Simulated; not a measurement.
# MgH (doublet): correlated methods under varied settings at distance Mg1–H2 = 2.140 Å

What do other methods and options give for MgH (doublet) at this geometry, and how long do they take?

Program: an electronic-structure code, Gaussian basis. Level of theory: the settings change from run to run. These are calculated values, not measurements.

24 further runs of the same task are left out: 8 for a known fault of the program, 15 that didn't finish, 1 set aside as unsound or not needed. Runs told in other sessions of the task aren't counted.

### Step 1. What is computed

The geometry derives from a PBE0/def2-TZVP stationary point (not a proven minimum). One bond is set to the value named and the two fragments are kept rigid.

2 atoms, charge 0, spin multiplicity 2.

Atoms are counted from 1 here; the program's logs count them from 0.

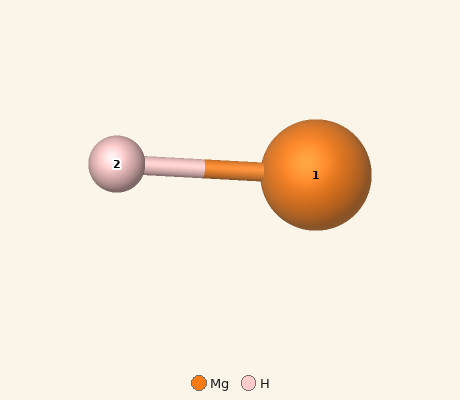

The geometry (magnesium orange, hydrogen pink); atoms are numbered from 1 in the order of the file.

### Step 2. CISDT/x2c-TZVPPall

in.yaml reads:

```yaml
crystal:
  periodic: [false, false, false]
  atoms:
    - {symbol: Mg, position_ang: [0.000000, 0.000000, 0.000000]}
    - {symbol: H, position_ang: [0.000000, 0.000000, 2.140000]}
basis:
  gaussian: {orbitals: x2c-TZVPPall}
magnetization: {spin_polarized: false, initial_magnetization: 1}
correlation: {active_space: {ras: {orbitals: [1, 1, 39], electrons: 3, max_holes: 3, max_particles: 3}, fixed_orbitals: true}}
```

Command:

```sh
dft run in.yaml --threads 1 --pin off --events-out ev --progress --plain --max-ram 2393MiB
```

What it wrote:

```text
Functional definition: HF
  name "HF"
  cite "Fock, Z. Phys. 61, 126 (1930) doi:10.1007/BF01340294"
  parent pbe
  exchange = exact_x
  correlation = 0
348 factors; integrals over basis functions are off by at most 1.7e-3 eV
mean field evaluation 1: about -5453.7358 eV, gradient 3.7e0 eV
mean field evaluation 2: about -5453.7379 eV, gradient 3.7e0 eV
mean field evaluation 4: about -5454.0168 eV, gradient 1.2e0 eV
mean field evaluation 8: about -5454.1501 eV, gradient 2.0e-1 eV
mean field evaluation 16: about -5454.1525 eV, gradient 1.1e-6 eV
mean field -5454.15253830 eV, -200.4364088253 hartree, gradient 1.1e-6 eV, S^2 0.750000; 0 other end points of the search recorded, 0 dependent functions left out
reference -5454.15253830 eV, -200.4364088253 hartree; 7, 6 occupied and 39, 40 virtual orbitals, 348 factors
state -5455.37716550 eV, -200.4814130448 hartree
Total energy: -5455.37716550 eV, -200.4814130448 hartree
Relativity: scalar
```

Run time: 0.63 s. Hardware: 1 thread of AMD EPYC 7B13, shared host.

From the report: 9,085 determinants.

### Step 3. NEVPT2(3,7)/6-31G

in.yaml reads:

```yaml
crystal:
  periodic: [false, false, false]
  atoms:
    - {symbol: Mg, position_ang: [0.000000, 0.000000, 0.000000]}
    - {symbol: H, position_ang: [0.000000, 0.000000, 2.140000]}
basis:
  gaussian: {orbitals: 6-31G}
magnetization: {spin_polarized: false, initial_magnetization: 1}
correlation: {method: sc_nevpt2, electrons: outside_noble_gas, active_space: {window: {electrons: 3, orbitals: 7}}}
```

Same command.

What it wrote:

```text
Functional definition: HF
  name "HF"
  cite "Fock, Z. Phys. 61, 126 (1930) doi:10.1007/BF01340294"
  parent pbe
  exchange = exact_x
  correlation = 0
164 factors; integrals over basis functions are off by at most 1.9e-4 eV
mean field evaluation 1: about -5444.9916 eV, gradient 2.8e0 eV
mean field evaluation 2: about -5445.0003 eV, gradient 2.8e0 eV
mean field evaluation 4: about -5445.2633 eV, gradient 1.2e0 eV
mean field evaluation 8: about -5445.3968 eV, gradient 1.0e-1 eV
mean field evaluation 16: about -5434.9268 eV, gradient 5.9e0 eV
mean field -5445.39678840 eV, -200.1146409513 hartree, gradient 3.0e-6 eV, S^2 0.750000; 1 other end points of the search recorded, 0 dependent functions left out
reference -5445.39678840 eV, -200.1146409513 hartree; 7, 6 occupied and 8, 9 virtual orbitals, 164 factors
state -5446.27930672 eV, -200.1470729014 hartree
state -5446.27930672 eV, -200.1470729014 hartree; corrected -5446.29107305 eV, -200.1475053057 hartree
Total energy: -5446.29107305 eV, -200.1475053057 hartree
```

Wall time 0.3 s (1 thread of AMD EPYC 7B13, shared host).

From the report: 60 determinants; active occupations 1.91, 0.99, 0.06, 0.02, 0.02, 0.00, 0.00.

### Step 4. FCI/cc-pVDZ

in.yaml reads:

```yaml
crystal:
  periodic: [false, false, false]
  atoms:
    - {symbol: Mg, position_ang: [0.000000, 0.000000, 0.000000]}
    - {symbol: H, position_ang: [0.000000, 0.000000, 2.140000]}
basis:
  gaussian: {orbitals: cc-pVDZ}
magnetization: {spin_polarized: false, initial_magnetization: 1}
correlation: {method: fci, electrons: outside_noble_gas}
scf: {lower_state_search: light}
```

Launched as before.

What it wrote:

```text
Functional definition: HF
  name "HF"
  cite "Fock, Z. Phys. 61, 126 (1930) doi:10.1007/BF01340294"
  parent pbe
  exchange = exact_x
  correlation = 0
384 factors; integrals over basis functions are off by at most 1.8e-7 eV
mean field evaluation 1: about -5445.4119 eV, gradient 3.0e0 eV
mean field evaluation 2: about -5445.4194 eV, gradient 3.1e0 eV
mean field evaluation 4: about -5445.7038 eV, gradient 1.2e0 eV
mean field evaluation 8: about -5445.8300 eV, gradient 2.7e-1 eV
mean field -5445.83429894 eV, -200.1307191669 hartree, gradient 9.9e-7 eV, S^2 0.750000; 0 other end points of the search recorded, 0 dependent functions left out
mean field evaluation 16: about -5445.4016 eV, gradient 4.0e0 eV
5 core orbitals not correlated: weight in the atoms' cores, before any rotation towards them, 1.000 or more for the frozen orbitals, at most 0.000 for the correlated occupied ones
reference -5445.83429894 eV, -200.1307191669 hartree; 2, 1 occupied and 16, 17 virtual orbitals, 384 factors
state -5446.94575315 eV, -200.1715643557 hartree
Total energy: -5446.94575315 eV, -200.1715643557 hartree
```

It took 0.39 s on 1 thread of AMD EPYC 7B13, shared host.

From the report: 777 determinants, symmetry A1.

### Step 5. CASCI(5,5)/STO-3G

in.yaml reads:

```yaml
crystal:
  periodic: [false, false, false]
  atoms:
    - {symbol: Mg, position_ang: [0.000000, 0.000000, 0.000000]}
    - {symbol: H, position_ang: [0.000000, 0.000000, 2.140000]}
basis:
  gaussian: {orbitals: STO-3G}
magnetization: {spin_polarized: false, initial_magnetization: 1}
correlation: {active_space: {window: {electrons: 5, orbitals: 5}, fixed_orbitals: true}}
```

The command is unchanged.

What it wrote:

```text
Functional definition: HF
  name "HF"
  cite "Fock, Z. Phys. 61, 126 (1930) doi:10.1007/BF01340294"
  parent pbe
  exchange = exact_x
  correlation = 0
94 factors; integrals over basis functions are off by at most 1.2e-4 eV
mean field evaluation 1: about -5373.9078 eV, gradient 7.0e0 eV
mean field evaluation 2: about -5373.9193 eV, gradient 7.0e0 eV
mean field evaluation 4: about -5374.3879 eV, gradient 5.2e-1 eV
mean field evaluation 8: about -5374.4387 eV, gradient 1.8e-1 eV
mean field evaluation 16: about -5374.4415 eV, gradient 5.5e-7 eV
mean field -5374.44154905 eV, -197.5070840003 hartree, gradient 6.5e-7 eV, S^2 0.750000; 0 other end points of the search recorded, 0 dependent functions left out
reference -5374.44154905 eV, -197.5070840003 hartree; 7, 6 occupied and 3, 4 virtual orbitals, 94 factors
state -5374.63977851 eV, -197.5143687984 hartree
Total energy: -5374.63977851 eV, -197.5143687984 hartree
```

Wall time 0.06 s (1 thread of AMD EPYC 7B13, shared host).

From the report: 24 determinants; active occupations 2.00, 1.99, 0.99, 0.01, 0.01.

### Step 6. CCSDT(Q)/B/def2-TZVP

in.yaml reads:

```yaml
crystal:
  periodic: [false, false, false]
  atoms:
    - {symbol: Mg, position_ang: [0.000000, 0.000000, 0.000000]}
    - {symbol: H, position_ang: [0.000000, 0.000000, 2.140000]}
basis:
  gaussian: {orbitals: def2-TZVP}
magnetization: {spin_polarized: false, initial_magnetization: 1}
hamiltonian: {xc: {name: PBE0}}
correlation: {method: ccsdt_q_b, electrons: outside_noble_gas}
```

The command is unchanged.

What it wrote:

```text
Functional definition: PBE0
  name "PBE0"
  cite "Adamo & Barone, J. Chem. Phys. 110, 6158 (1999) doi:10.1063/1.478522"
  cite "Perdew, Burke & Ernzerhof, Phys. Rev. Lett. 77, 3865 (1996) doi:10.1103/PhysRevLett.77.3865"
  parent pbe
  parameter a = 0.25
  parameter kappa = 0.804
  parameter beta = 0.06672455060314922
  exchange = (1 - a)*pbe_x(kappa = kappa, mu = beta*pi^2/3) + a*exact_x
  correlation = pbe_c(beta = beta)
532 factors; integrals over basis functions are off by at most 2.1e-7 eV
mean field evaluation 1: about -5454.9577 eV, gradient 1.0e1 eV
mean field evaluation 2: about -5454.9572 eV, gradient 1.0e1 eV
mean field evaluation 4: about -5455.7897 eV, gradient 2.3e0 eV
mean field evaluation 8: about -5455.8379 eV, gradient 3.1e-2 eV
mean field evaluation 16: about -5455.8379 eV, gradient 1.4e-6 eV
mean field -5455.83792543 eV, -200.4983456599 hartree, gradient 1.5e-6 eV, S^2 0.750000; 0 other end points of the search recorded, 0 dependent functions left out
5 core orbitals not correlated: weight in the atoms' cores, before any rotation towards them, 1.000 or more for the frozen orbitals, at most 0.000 for the correlated occupied ones
reference -5445.63476465 eV, -200.1233864171 hartree; 2, 1 occupied and 31, 32 virtual orbitals, 532 factors
second order -0.81382886 eV of doubles, -0.11844880 eV of singles
cycle   1  -1.10673897 eV  change   -1.7e-1 eV  update   4.9e-2
cycle   2  -1.23000970 eV  change   -1.2e-1 eV  update   2.5e-2
cycle   3  -1.23895457 eV  change   -8.9e-3 eV  update   1.2e-2
cycle   4  -1.24909338 eV  change   -1.0e-2 eV  update   7.6e-3
cycle   5  -1.25142287 eV  change   -2.3e-3 eV  update   3.2e-3
cycle   6  -1.25107619 eV  change    3.5e-4 eV  update   1.2e-3
cycle   7  -1.25144375 eV  change   -3.7e-4 eV  update   5.0e-4
cycle   8  -1.25154547 eV  change   -1.0e-4 eV  update   1.6e-4
cycle   9  -1.25145364 eV  change    9.2e-5 eV  update   4.5e-5
cycle  10  -1.25145511 eV  change   -1.5e-6 eV  update   1.6e-5
cycle  11  -1.25145253 eV  change    2.6e-6 eV  update   5.9e-6
cycle  12  -1.25145263 eV  change   -1.0e-7 eV  update   2.4e-6
cycle  13  -1.25145178 eV  change    8.5e-7 eV  update   8.0e-7
cycle  14  -1.25145179 eV  change   -7.9e-9 eV  update   2.6e-7
perturbative correction 0.00000000 eV, 0.0000000000 hartree
Total energy: -5446.88621644 eV, -200.1693764220 hartree
```

It took 2.2 s on 1 thread of AMD EPYC 7B13, shared host.

From the report: correlation -1.2515 eV; T1 0.038; largest double amplitude 0.10. The orbitals are Kohn-Sham ones, so correlation energy and T1 don't compare with those on Hartree-Fock orbitals.

### Step 7. CISDTQ/cc-pVDZ

in.yaml reads:

```yaml
crystal:
  periodic: [false, false, false]
  atoms:
    - {symbol: Mg, position_ang: [0.000000, 0.000000, 0.000000]}
    - {symbol: H, position_ang: [0.000000, 0.000000, 2.140000]}
basis:
  gaussian: {orbitals: cc-pVDZ}
magnetization: {spin_polarized: false, initial_magnetization: 1}
correlation: {active_space: {ras: {orbitals: [1, 1, 16], electrons: 3, max_holes: 4, max_particles: 4}, fixed_orbitals: true}}
```

Launched as before.

What it wrote:

```text
Functional definition: HF
  name "HF"
  cite "Fock, Z. Phys. 61, 126 (1930) doi:10.1007/BF01340294"
  parent pbe
  exchange = exact_x
  correlation = 0
206 factors; integrals over basis functions are off by at most 1.7e-3 eV
mean field evaluation 1: about -5445.4119 eV, gradient 3.0e0 eV
mean field evaluation 2: about -5445.4194 eV, gradient 3.1e0 eV
mean field evaluation 4: about -5445.7037 eV, gradient 1.2e0 eV
mean field evaluation 8: about -5445.8300 eV, gradient 2.7e-1 eV
mean field -5445.83428692 eV, -200.1307187253 hartree, gradient 2.4e-6 eV, S^2 0.750000; 0 other end points of the search recorded, 0 dependent functions left out
reference -5445.83428692 eV, -200.1307187253 hartree; 7, 6 occupied and 16, 17 virtual orbitals, 206 factors
state -5446.94574096 eV, -200.1715639079 hartree
Total energy: -5446.94574096 eV, -200.1715639079 hartree
```

It took 0.33 s on 1 thread of AMD EPYC 7B13, shared host.

From the report: 777 determinants.

### Step 8. BCCD on UHF/def2-SVP

in.yaml reads:

```yaml
crystal:
  periodic: [false, false, false]
  atoms:
    - {symbol: Mg, position_ang: [0.000000, 0.000000, 0.000000]}
    - {symbol: H, position_ang: [0.000000, 0.000000, 2.140000]}
basis:
  gaussian: {orbitals: def2-SVP}
magnetization: {spin_polarized: true, initial_magnetization: 1}
correlation: {method: bccd, electrons: all, diis_vectors: 1}
accuracy: high
output: {forces: true}
```

Launched as before.

What it wrote:

```text
Functional definition: HF
  name "HF"
  cite "Fock, Z. Phys. 61, 126 (1930) doi:10.1007/BF01340294"
  parent pbe
  exchange = exact_x
  correlation = 0
365 factors; integrals over basis functions are off by at most 4.1e-9 eV
mean field evaluation 1: about -5443.4270 eV, gradient 3.9e0 eV
mean field evaluation 2: about -5443.4310 eV, gradient 4.0e0 eV
mean field evaluation 4: about -5443.9203 eV, gradient 7.9e-1 eV
mean field evaluation 8: about -5443.9539 eV, gradient 2.7e-2 eV
mean field evaluation 16: about -5443.4270 eV, gradient 3.9e0 eV
mean field evaluation 32: about -5440.7875 eV, gradient 8.0e-1 eV
mean field evaluation 64: about -5440.9610 eV, gradient 6.1e-1 eV
mean field -5443.95336420 eV, -200.0615960902 hartree, gradient 8.9e-9 eV, S^2 0.807693; 0 other end points of the search recorded, 0 dependent functions left out
reference -5443.95336420 eV, -200.0615960902 hartree; 7, 6 occupied and 16, 17 virtual orbitals, 365 factors
second order -0.78147459 eV of doubles, -0.00000000 eV of singles
cycle   1  -0.96296207 eV  change   -1.8e-1 eV  update   5.3e-2
cycle   2  -1.10106063 eV  change   -1.4e-1 eV  update   3.1e-2
cycle   3  -1.12150082 eV  change   -2.0e-2 eV  update   1.3e-2
cycle   4  -1.12280833 eV  change   -1.3e-3 eV  update   5.7e-3
cycle   5  -1.12007569 eV  change    2.7e-3 eV  update   2.3e-3
cycle   6  -1.11865577 eV  change    1.4e-3 eV  update   1.1e-3
cycle   7  -1.11814163 eV  change    5.1e-4 eV  update   5.4e-4
cycle   8  -1.11787061 eV  change    2.7e-4 eV  update   3.2e-4
cycle   9  -1.11775432 eV  change    1.2e-4 eV  update   1.9e-4
cycle  10  -1.11769122 eV  change    6.3e-5 eV  update   1.2e-4
cycle  11  -1.11768303 eV  change    8.2e-6 eV  update   6.1e-5
cycle  12  -1.11769374 eV  change   -1.1e-5 eV  update   3.2e-5
cycle  13  -1.11770477 eV  change   -1.1e-5 eV  update   1.6e-5
cycle  14  -1.11771383 eV  change   -9.1e-6 eV  update   9.5e-6
cycle  15  -1.11771849 eV  change   -4.7e-6 eV  update   5.9e-6
cycle  16  -1.11772136 eV  change   -2.9e-6 eV  update   3.9e-6
cycle  17  -1.11772173 eV  change   -3.7e-7 eV  update   2.2e-6
cycle  18  -1.11772137 eV  change    3.6e-7 eV  update   1.3e-6
cycle  19  -1.11772086 eV  change    5.1e-7 eV  update   7.2e-7
cycle  20  -1.11772037 eV  change    4.9e-7 eV  update   4.6e-7
cycle  21  -1.11772010 eV  change    2.7e-7 eV  update   2.8e-7
cycle  22  -1.11771997 eV  change    1.3e-7 eV  update   1.8e-7
cycle  23  -1.11771989 eV  change    8.1e-8 eV  update   8.9e-8
cycle  24  -1.11771990 eV  change   -1.5e-8 eV  update   5.3e-8
cycle  25  -1.11771990 eV  change    8.3e-9 eV  update   3.8e-8
cycle  26  -1.11771991 eV  change   -1.7e-8 eV  update   2.5e-8
cycle  27  -1.11771994 eV  change   -2.4e-8 eV  update   5.6e-8
cycle  28  -1.11771996 eV  change   -1.9e-8 eV  update   3.5e-8
cycle  29  -1.11771997 eV  change   -1.4e-8 eV  update   2.4e-8
cycle  30  -1.11771998 eV  change   -8.7e-9 eV  update   1.3e-8
cycle  31  -1.11771998 eV  change   -3.3e-9 eV  update   6.3e-9
cycle  32  -1.11771998 eV  change  -4.0e-10 eV  update   2.7e-9
cycle  33  -1.11771998 eV  change   3.2e-10 eV  update   1.5e-9
cycle  34  -1.11771998 eV  change   4.0e-10 eV  update   1.0e-9
the calculation of the forces begins
Total energy: -5445.07108418 eV, -200.1026715420 hartree
Atom 0 at     0.000000     0.000000     0.000000 Å, force    -0.000000    -0.000000     1.414340 eV/Å
Atom 1 at     0.000000     0.000000     2.140000 Å, force     0.000000     0.000000    -1.414340 eV/Å
Dipole moment:    -0.000000    -0.000000    -0.411198 e Å
```

It took 1.6 s on 1 thread of AMD EPYC 7B13, shared host.

From the report: ⟨S²⟩ of the determinant 0.808 (pure doublet: 0.75); correlation -1.1177 eV; largest double amplitude 0.08.

### Step 9. HF (ROHF)/def2-TZVP

in.yaml reads:

```yaml
crystal:
  periodic: [false, false, false]
  atoms:
    - {symbol: Mg, position_ang: [0.000000, 0.000000, 0.000000]}
    - {symbol: H, position_ang: [0.000000, 0.000000, 2.140000]}
basis:
  gaussian: {orbitals: def2-TZVP, point_charges: [{charge: -0.50, position_ang: [4.305, 0.445, -0.949]}]}
magnetization: {spin_polarized: false, initial_magnetization: 1}
hamiltonian: {xc: hf}
output: {orbitals: {seedname: orbitals}}
```

The command is unchanged.

What it wrote:

```text
Functional definition: HF
  name "HF"
  cite "Fock, Z. Phys. 61, 126 (1930) doi:10.1007/BF01340294"
  parent pbe
  exchange = exact_x
  correlation = 0
388 factors; their error is unknown
mean field evaluation 1: about -5445.4222 eV, gradient 4.0e0 eV
mean field evaluation 2: about -5445.6530 eV, gradient 1.7e0 eV
mean field evaluation 4: about -5445.8447 eV, gradient 7.6e-1 eV
mean field evaluation 8: about -5445.8766 eV, gradient 1.4e-2 eV
mean field -5445.98319658 eV, -200.1361910543 hartree, gradient 4.9e-5 eV, S^2 0.750000; 0 other end points of the search recorded, 0 dependent functions left out
reference -5445.98319658 eV, -200.1361910543 hartree; 7, 6 occupied and 31, 32 virtual orbitals, 388 factors
Total energy: -5445.98319658 eV, -200.1361910543 hartree
```

It took 0.12 s on 1 thread of AMD EPYC 7B13, shared host.

### Step 10. BCCD on ROHF/6-31++G**

in.yaml reads:

```yaml
crystal:
  periodic: [false, false, false]
  atoms:
    - {symbol: Mg, position_ang: [0.000000, 0.000000, 0.000000]}
    - {symbol: H, position_ang: [0.000000, 0.000000, 2.140000]}
basis:
  gaussian: {orbitals: "6-31++G**"}
magnetization: {spin_polarized: false, initial_magnetization: 1}
correlation: {method: bccd, electrons: valence}
output: {forces: true}
```

The command is unchanged.

What it wrote:

```text
Functional definition: HF
  name "HF"
  cite "Fock, Z. Phys. 61, 126 (1930) doi:10.1007/BF01340294"
  parent pbe
  exchange = exact_x
  correlation = 0
231 factors; integrals over basis functions are off by at most 8.2e-4 eV
mean field evaluation 1: about -5445.0634 eV, gradient 3.3e0 eV
mean field evaluation 2: about -5445.0705 eV, gradient 3.3e0 eV
mean field evaluation 4: about -5445.3859 eV, gradient 1.2e0 eV
mean field evaluation 8: about -5445.5144 eV, gradient 2.2e-1 eV
mean field evaluation 16: about -5445.0634 eV, gradient 3.3e0 eV
mean field evaluation 32: about -5442.1605 eV, gradient 1.3e-2 eV
mean field evaluation 64: about -5442.4818 eV, gradient 2.2e0 eV
mean field -5445.51709593 eV, -200.1190621714 hartree, gradient 1.3e-6 eV, S^2 0.750000; 2 other end points of the search recorded, 0 dependent functions left out
mean field evaluation 96: about -5445.6100 eV, gradient 1.2e-2 eV
determinant -5445.51709593 eV, -200.1190621714 hartree, with singles and doubles -5446.72627322 eV, -200.1634986173 hartree
determinant -5442.65271095 eV, -200.0137979648 hartree, with singles and doubles -5444.25521485 eV, -200.0726888972 hartree
determinant -5442.16048484 eV, -199.9957089891 hartree, with singles and doubles -5444.07524402 eV, -200.0660750908 hartree
1 core orbitals not correlated: weight in the atoms' cores, before any rotation towards them, 1.000 or more for the frozen orbitals, at most 0.000 for the correlated occupied ones
reference -5445.51709593 eV, -200.1190621714 hartree; 6, 5 occupied and 22, 23 virtual orbitals, 231 factors
second order -0.82871712 eV of doubles, -0.01678556 eV of singles
cycle   1  -1.19877931 eV  change   -1.3e-1 eV  update   2.6e-2
cycle   2  -1.20212243 eV  change   -3.3e-3 eV  update   1.0e-2
cycle   3  -1.20210018 eV  change    2.2e-5 eV  update   6.5e-3
cycle   4  -1.20264333 eV  change   -5.4e-4 eV  update   3.6e-3
cycle   5  -1.20290378 eV  change   -2.6e-4 eV  update   1.7e-3
cycle   6  -1.20309227 eV  change   -1.9e-4 eV  update   6.4e-4
cycle   7  -1.20329428 eV  change   -2.0e-4 eV  update   2.6e-4
cycle   8  -1.20337697 eV  change   -8.3e-5 eV  update   1.2e-4
cycle   9  -1.20342305 eV  change   -4.6e-5 eV  update   5.4e-5
cycle  10  -1.20344390 eV  change   -2.1e-5 eV  update   1.6e-5
cycle  11  -1.20344967 eV  change   -5.8e-6 eV  update   5.3e-6
cycle  12  -1.20345144 eV  change   -1.8e-6 eV  update   1.7e-6
cycle  13  -1.20345166 eV  change   -2.1e-7 eV  update   6.1e-7
the calculation of the forces begins
Total energy: -5446.72054759 eV, -200.1632882040 hartree
Atom 0 at     0.000000     0.000000     0.000000 Å, force     0.000000    -0.000000     1.360950 eV/Å
Atom 1 at     0.000000     0.000000     2.140000 Å, force    -0.000000     0.000000    -1.360950 eV/Å
Dipole moment:    -0.000000     0.000000    -0.417781 e Å
```

It took 1.2 s on 1 thread of AMD EPYC 7B13, shared host.

From the report: correlation -1.2035 eV; largest double amplitude 0.06.

### Step 11. All runs side by side

```csv
level,correlated,functions,energy (eV),time
CISDT/x2c-TZVPPall,outside noble gas,46,-5455.3772,0.63 s
"NEVPT2(3,7)/6-31G",outside noble gas,15,-5446.2911,0.3 s
FCI/cc-pVDZ,outside noble gas,23,-5446.9458,0.39 s
"CASCI(5,5)/STO-3G",,10,-5374.6398,0.06 s
CCSDT(Q)/B/def2-TZVP (on PBE0 orbitals),outside noble gas,38,-5446.8862,2.2 s
CISDTQ/cc-pVDZ,outside noble gas,23,-5446.9457,0.33 s
BCCD on UHF/def2-SVP,all,23,-5445.0711,1.6 s
HF (ROHF)/def2-TZVP (beside a point charge),,38,-5445.9832,0.12 s
BCCD on ROHF/6-31++G**,valence,29,-5446.7205,1.2 s
```

### Step 12. What came out

```
quantity                                           value
    runs                                               9
quickest                       CASCI(5,5)/STO-3G, 0.06 s
 slowest  CCSDT(Q)/B/def2-TZVP (on PBE0 orbitals), 2.2 s
```

In words: Total energies in different bases, with other cores or another treatment of relativity can't be set against each other. CCSDT(Q)/B/def2-TZVP (on PBE0 orbitals) took 37 times as long as CASCI(5,5)/STO-3G; the jobs differ in more than the method.
